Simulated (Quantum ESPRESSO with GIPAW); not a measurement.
# MgAl₂C₂: ¹³C shift tensor and powder pattern

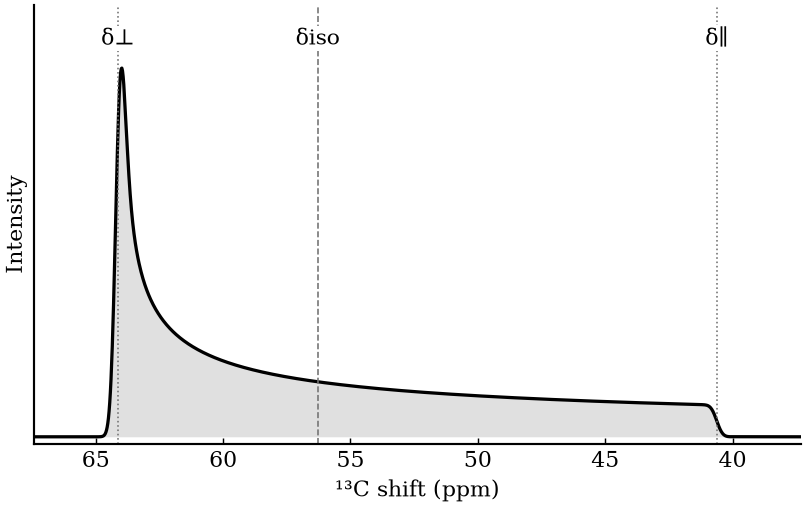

MgAl₂C₂ in the trigonal space group P3̄m1. The magnetic shielding tensors come from a GIPAW calculation (PBEsol, Quantum ESPRESSO), after the atoms had been relaxed in the given cell. A straight line, fitted to 6 measured shifts of other solids with a scatter of 0.8 ppm, turns shielding into shift; the zero is tetramethylsilane. The plot shows what the C site would give in a powder that doesn't spin, from the shielding tensor alone; couplings to other nuclei are left out, and 0.43 ppm of broadening is added.

Each C atom has four Al and three Mg at 2.00 to 2.50 Å. Two of the three principal shifts coincide, so the pattern has one high edge at δ⊥ = 64.1 ppm, where the field lies across the unique axis, and runs out at δ∥ = 40.6 ppm, where it lies along it. Far more crystallites have the axis across the field than along it, which is why the edge at δ⊥ is the high one. The span is 23.5 ppm and the skew 1.00. Fast spinning at the magic angle would gather all this into one line at the mean, 56.3 ppm.

Measured cost of this study's runs, whether or not they are used above (PBEsol, MgAl2C2, 5 atoms, k-mesh 9×9×5, cutoff 65 Ry), all on 4 MPI ranks of Arm Neoverse V1, shared host:

| program | run | wall time |
| --- | --- | --- |
| Quantum ESPRESSO's pw.x | SCF | 36 s |
| Quantum ESPRESSO's gipaw.x | NMR shieldings | 6.3 min |

Each time is that of one step. Some steps read the files of earlier runs, which need not all be listed here.

[This study's Quantum ESPRESSO runs used a patched development version (8.0dev).]
